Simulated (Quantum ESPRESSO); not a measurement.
# Energy of CaCo₂As₂ against its magnetic moment

CaCo₂As₂, tetragonal, space group I4/mmm (No. 139), a = 4.009 Å and c = 10.094 Å. The total spin moment was held at a series of values (the cell holds 5 atoms), computed with PBEsol in Quantum ESPRESSO (a plane-wave cutoff of 544 eV and 10 × 10 × 10 k-points). The second plot shows the slope dE/dM, which is the magnetic field needed to hold each moment. Energies count from the state without a moment.

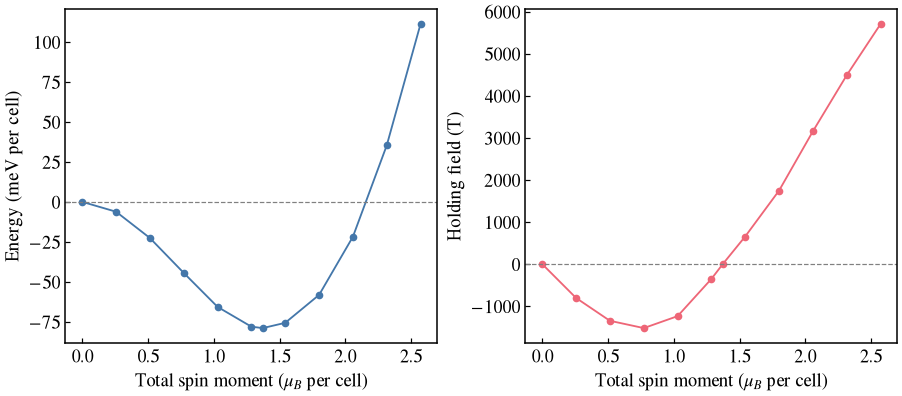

The energy falls as soon as a moment forms, so the state without spin is unstable, as by Stoner's criterion. A run with a free moment settles at 1.37 μB per cell, where the slope vanishes. The lowest point of the curve is 78.9 meV below the state without spin. Holding 2.57 μB would take about 5700 T, far more than any laboratory magnet gives. Only uniform moments are compared here; antiferromagnetic orders would need separate runs. The cell is a computed one from the Materials Project, not a measured one.

Measured cost of this study's runs, whether or not they are used above (Quantum ESPRESSO's pw.x, SCF, PBEsol, spin-polarised, CaCo2As2, 5 atoms, k-mesh 10×10×10, cutoff 544.2 eV): 12 runs, 2.6 to 3.2 min each, on 4 MPI ranks of Intel Xeon 6975P-C (Granite Rapids), shared host.

[This study's Quantum ESPRESSO runs used version 7.5.]
